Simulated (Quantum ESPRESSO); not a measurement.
**Run report: SrCo2As2, single-point calculation (part 1 of 2)**

SrCo2As2 (5 atoms in the cell), computed with Kohn-Sham DFT of a periodic cell, PBEsol, GBRV 1.5 PBEsol, spin-polarised (Quantum ESPRESSO 7.5).

The structure derives from a Materials Project entry.

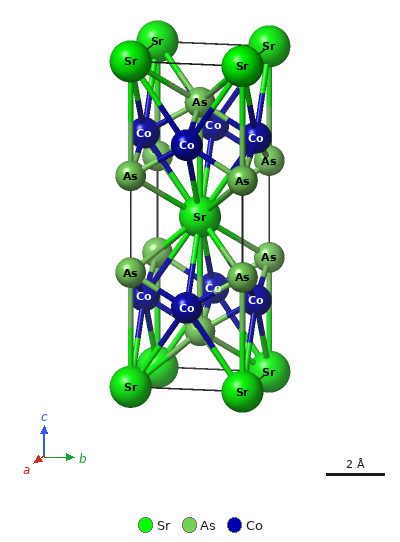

The input geometry (ball-and-stick view of the cell 2 times as large as that of the calculation, set on its symmetry axes, seen slightly off an axis). An atom can appear more than once, as a periodic image.

Input file:
```
&CONTROL
  calculation = 'scf'
  prefix = 'pwscf'
  outdir = './tmp'
  pseudo_dir = './pseudo'
  tstress = .true.
  disk_io = 'nowf'
/
&SYSTEM
  ibrav = 0
  nat = 5
  ntyp = 3
  ecutwfc = 56
  ecutrho = 448
  nbnd = 40
  occupations = 'smearing'
  smearing = 'fd'
  degauss = 0.00367493
  nspin = 2
  starting_magnetization(1) = 0
  starting_magnetization(2) = 0
  starting_magnetization(3) = 0.1176
/
&ELECTRONS
  conv_thr = 1d-09
  electron_maxstep = 120
  mixing_beta = 0.3
/
ATOMIC_SPECIES
Sr    87.6200 sr_pbesol_v1.uspp.F.UPF
As    74.9216 as_pbesol_v1.uspp.F.UPF
Co    58.9332 co_pbesol_v1.2.uspp.F.UPF
CELL_PARAMETERS angstrom
  -1.9907572976    1.9907572976    5.7243631815
   1.9907572976   -1.9907572976    5.7243631815
   1.9907572976    1.9907572976   -5.7243631815
ATOMIC_POSITIONS crystal
Sr     0.0000000000    0.0000000000    0.0000000000
As     0.6486452900    0.6486452900    0.0000000000
As     0.3513547100    0.3513547100    0.0000000000
Co     0.2500000000    0.7500000000    0.5000000000
Co     0.7500000000    0.2500000000    0.5000000000
K_POINTS automatic
9 9 9 0 0 0
```

Machine: 2 threads of Arm Neoverse V1, 24 GiB of memory available, shared host.

Launched with:
```bash
OMP_NUM_THREADS=1 mpirun -n 2 pw.x -nk 2 -in pw.in > pw.out
```

The program's output:
```
This program is part of the open-source Quantum ESPRESSO suite
     for quantum simulation of materials; please cite
         "P. Giannozzi et al., J. Phys.:Condens. Matter 21 395502 (2009);
         "P. Giannozzi et al., J. Phys.:Condens. Matter 29 465901 (2017);
         "P. Giannozzi et al., J. Chem. Phys. 152 154105 (2020);
          URL
     in publications or presentations arising from this work. More details at

     Message from routine setup:
     using ibrav=0 with symmetry is DISCOURAGED, use correct ibrav instead

     K-points division:     npool     =       2
     Subspace diagonalization in iterative solution of the eigenvalue problem:
     a serial algorithm will be used

     G-vector sticks info
     --------------------
     sticks:   dense  smooth     PW     G-vecs:    dense   smooth      PW
     Sum        4095    2051    619                98045    34755    5817

     Using Slab Decomposition

     bravais-lattice index     =            0
     lattice parameter (alat)  =      12.0550  a.u.
     unit-cell volume          =     612.3792 (a.u.)^3
     number of atoms/cell      =            5
     number of atomic types    =            3
     number of electrons       =        54.00
     number of Kohn-Sham states=           40
     kinetic-energy cutoff     =      56.0000  Ry
     charge density cutoff     =     448.0000  Ry
     scf convergence threshold =      1.0E-09
     mixing beta               =       0.3000
     number of iterations used =            8  plain     mixing
     Exchange-correlation= SLA  PW   PSX  PSC
                           (   1   4  10   8   0   0   0)

     celldm(1)=  12.054996  celldm(2)=   0.000000  celldm(3)=   0.000000
     celldm(4)=   0.000000  celldm(5)=   0.000000  celldm(6)=   0.000000

     crystal axes: (cart. coord. in units of alat)
               a(1) = (  -0.312069   0.312069   0.897344 )
               a(2) = (   0.312069  -0.312069   0.897344 )
               a(3) = (   0.312069   0.312069  -0.897344 )

     reciprocal axes: (cart. coord. in units 2 pi/alat)
               b(1) = ( -0.000000  1.602212  0.557200 )
               b(2) = (  1.602212 -0.000000  0.557200 )
               b(3) = (  1.602212  1.602212  0.000000 )

     PseudoPot. # 1 for Sr read from file:
     sr_pbesol_v1.uspp.F.UPF
     Pseudo is Ultrasoft + core correction, Zval = 10.0
     Generated by new atomic code, or converted to UPF format
     Using radial grid of  883 points,  6 beta functions with:
                l(1) =   0
                l(2) =   0
                l(3) =   1
                l(4) =   1
                l(5) =   2
                l(6) =   2
     Q(r) pseudized with  6 coefficients,  rinner =    1.400   1.400   1.400
                                                       1.400   1.400

     PseudoPot. # 2 for As read from file:
     as_pbesol_v1.uspp.F.UPF
     Pseudo is Ultrasoft + core correction, Zval =  5.0
     Generated by new atomic code, or converted to UPF format
     Using radial grid of  875 points,  6 beta functions with:
                l(1) =   0
                l(2) =   0
                l(3) =   1
                l(4) =   1
                l(5) =   2
                l(6) =   2
     Q(r) pseudized with  8 coefficients,  rinner =    1.300   1.300   1.300
                                                       1.300   1.300

     PseudoPot. # 3 for Co read from file:
     co_pbesol_v1.2.uspp.F.UPF
     Pseudo is Ultrasoft + core correction, Zval = 17.0
     Generated by new atomic code, or converted to UPF format
     Using radial grid of  863 points,  6 beta functions with:
                l(1) =   0
                l(2) =   0
                l(3) =   1
                l(4) =   1
                l(5) =   2
                l(6) =   2
     Q(r) pseudized with  8 coefficients,  rinner =    1.200   1.200   1.200
                                                       1.200   1.200

     atomic species   valence    mass     pseudopotential
     Sr               10.00    87.62000     Sr( 1.00)
     As                5.00    74.92160     As( 1.00)
     Co               17.00    58.93320     Co( 1.00)

     Starting magnetic structure
     atomic species   magnetization
     Sr              0.000
     As              0.000
     Co              0.118

     16 Sym. Ops., with inversion, found

   Cartesian axes

     site n.     atom                  positions (alat units)
         1        Sr     tau(   1) = (   0.0000000   0.0000000   0.0000000  )
         2        As     tau(   2) = (   0.0000000  -0.0000000   1.1641160  )
         3        As     tau(   3) = (  -0.0000000   0.0000000   0.6305721  )
         4        Co     tau(   4) = (   0.3120686   0.0000000   0.4486720  )
         5        Co     tau(   5) = (   0.0000000   0.3120686   0.4486720  )

     number of k points=    75  Fermi-Dirac smearing, width (Ry)=  0.0037
                       cart. coord. in units 2pi/alat
        k(    1) = (   0.0000000   0.0000000   0.0000000), wk =   0.0013717
        k(    2) = (   0.1780235   0.1780235   0.0000000), wk =   0.0054870
        k(    3) = (   0.3560470   0.3560470   0.0000000), wk =   0.0054870
        k(    4) = (   0.5340705   0.5340705   0.0000000), wk =   0.0054870
        k(    5) = (   0.7120941   0.7120941   0.0000000), wk =   0.0054870
        k(    6) = (   0.1780235  -0.0000000   0.0619111), wk =   0.0109739
        k(    7) = (   0.3560470   0.1780235   0.0619111), wk =   0.0219479
        k(    8) = (   0.5340705   0.3560470   0.0619111), wk =   0.0219479
        k(    9) = (   0.7120941   0.5340705   0.0619111), wk =   0.0219479
        k(   10) = (   0.8901176   0.7120941   0.0619111), wk =   0.0109739
        k(   11) = (   0.3560470  -0.0000000   0.1238222), wk =   0.0109739
        k(   12) = (   0.5340705   0.1780235   0.1238222), wk =   0.0219479
        k(   13) = (   0.7120941   0.3560470   0.1238222), wk =   0.0219479
        k(   14) = (   0.8901176   0.5340705   0.1238222), wk =   0.0219479
        k(   15) = (   0.1780235  -0.1780235   0.1238222), wk =   0.0109739
        k(   16) = (   0.5340705  -0.0000000   0.1857333), wk =   0.0109739
        k(   17) = (   0.7120941   0.1780235   0.1857333), wk =   0.0219479
        k(   18) = (   0.8901176   0.3560470   0.1857333), wk =   0.0219479
        k(   19) = (   1.0681411   0.5340705   0.1857333), wk =   0.0109739
        k(   20) = (   0.1780235  -0.3560470   0.1857333), wk =   0.0219479
        k(   21) = (   0.7120941  -0.0000000   0.2476444), wk =   0.0109739
        k(   22) = (   0.8901176   0.1780235   0.2476444), wk =   0.0219479
        k(   23) = (   1.0681411   0.3560470   0.2476444), wk =   0.0219479
        k(   24) = (   0.1780235  -0.5340705   0.2476444), wk =   0.0219479
        k(   25) = (   0.3560470  -0.3560470   0.2476444), wk =   0.0109739
        k(   26) = (   0.3560470   0.3560470   0.1238222), wk =   0.0109739
        k(   27) = (   0.5340705   0.5340705   0.1238222), wk =   0.0109739
        k(   28) = (   0.7120941   0.7120941   0.1238222), wk =   0.0109739
        k(   29) = (  -0.0000000  -0.0000000   0.1238222), wk =   0.0027435
        k(   30) = (   0.5340705   0.3560470   0.1857333), wk =   0.0219479
        k(   31) = (   0.7120941   0.5340705   0.1857333), wk =   0.0219479
        k(   32) = (   0.8901176   0.7120941   0.1857333), wk =   0.0109739
        k(   33) = (   0.0000000  -0.1780235   0.1857333), wk =   0.0109739
        k(   34) = (   0.7120941   0.3560470   0.2476444), wk =   0.0219479
        k(   35) = (   0.8901176   0.5340705   0.2476444), wk =   0.0219479
        k(   36) = (  -0.0000000  -0.3560470   0.2476444), wk =   0.0109739
        k(   37) = (   0.1780235  -0.1780235   0.2476444), wk =   0.0109739
        k(   38) = (   1.0681411   0.5340705   0.3095555), wk =   0.0109739
        k(   39) = (   0.0000000  -0.5340705   0.3095555), wk =   0.0109739
        k(   40) = (   0.1780235  -0.3560470   0.3095555), wk =   0.0219479
        k(   41) = (  -0.0000000   0.8901176  -0.1857333), wk =   0.0109739
        k(   42) = (  -1.4241881  -0.5340705  -0.1857333), wk =   0.0219479
        k(   43) = (  -1.2461646  -0.3560470  -0.1857333), wk =   0.0109739
        k(   44) = (  -0.0000000   0.7120941  -0.1238222), wk =   0.0109739
        k(   45) = (   0.1780235   0.8901176  -0.1238222), wk =   0.0219479
        k(   46) = (  -1.2461646  -0.5340705  -0.1238222), wk =   0.0219479
        k(   47) = (  -0.0000000   0.5340705  -0.0619111), wk =   0.0109739
        k(   48) = (   0.1780235   0.7120941  -0.0619111), wk =   0.0219479
        k(   49) = (   0.3560470   0.8901176  -0.0619111), wk =   0.0219479
        k(   50) = (  -1.0681411  -0.5340705  -0.0619111), wk =   0.0109739
        k(   51) = (  -0.0000000   0.3560470  -0.0000000), wk =   0.0054870
        k(   52) = (   0.1780235   0.5340705  -0.0000000), wk =   0.0109739
        k(   53) = (   0.3560470   0.7120941  -0.0000000), wk =   0.0109739
        k(   54) = (   0.5340705   0.8901176  -0.0000000), wk =   0.0109739
        k(   55) = (   0.7120941   0.7120941   0.2476444), wk =   0.0109739
        k(   56) = (   0.0000000   0.0000000   0.2476444), wk =   0.0027435
        k(   57) = (  -0.0000000  -0.1780235   0.3095555), wk =   0.0109739
        k(   58) = (   0.0000000  -0.3560470   0.3714666), wk =   0.0109739
        k(   59) = (   0.1780235  -0.1780235   0.3714666), wk =   0.0109739
        k(   60) = (  -0.0000000   1.0681411  -0.1238222), wk =   0.0109739
        k(   61) = (  -1.4241881  -0.3560470  -0.1238222), wk =   0.0219479
        k(   62) = (  -0.0000000   0.8901176  -0.0619111), wk =   0.0109739
        k(   63) = (   0.1780235   1.0681411  -0.0619111), wk =   0.0219479
        k(   64) = (  -1.2461646  -0.3560470  -0.0619111), wk =   0.0109739
        k(   65) = (  -0.0000000   0.7120941  -0.0000000), wk =   0.0054870
        k(   66) = (   0.1780235   0.8901176  -0.0000000), wk =   0.0109739
        k(   67) = (   0.3560470   1.0681411  -0.0000000), wk =   0.0109739
        k(   68) = (  -0.0000000  -0.0000000   0.3714666), wk =   0.0027435
        k(   69) = (   0.0000000  -0.1780235   0.4333777), wk =   0.0109739
        k(   70) = (  -0.0000000   1.2461646  -0.0619111), wk =   0.0109739
        k(   71) = (  -1.4241881  -0.1780235  -0.0619111), wk =   0.0109739
        k(   72) = (  -0.0000000   1.0681411  -0.0000000), wk =   0.0054870
        k(   73) = (   0.1780235   1.2461646  -0.0000000), wk =   0.0109739
        k(   74) = (   0.0000000   0.0000000   0.4952888), wk =   0.0027435
        k(   75) = (  -0.0000000   1.4241881  -0.0000000), wk =   0.0054870

     Dense  grid:    98045 G-vectors     FFT dimensions: (  81,  81,  81)

     Smooth grid:    34755 G-vectors     FFT dimensions: (  60,  60,  60)

     Check: negative core charge=   -0.000007
     Generating pointlists ...
     new r_m :   0.2127 (alat units)  2.5644 (a.u.) for type    1
     new r_m :   0.1490 (alat units)  1.7962 (a.u.) for type    2
     new r_m :   0.1490 (alat units)  1.7962 (a.u.) for type    3

     Initial potential from superposition of free atoms

     starting charge      51.9688, renormalised to      54.0000

     negative rho (up, down):  3.297E-02 3.297E-02
     Starting wfcs are   47 randomized atomic wfcs

     Self-consistent Calculation
```

The PBEsol single point behind this (5 atoms in its input) took 14 min of wall time on 2 MPI ranks of Arm Neoverse V1. The machine was shared with other jobs, which can slow a run.
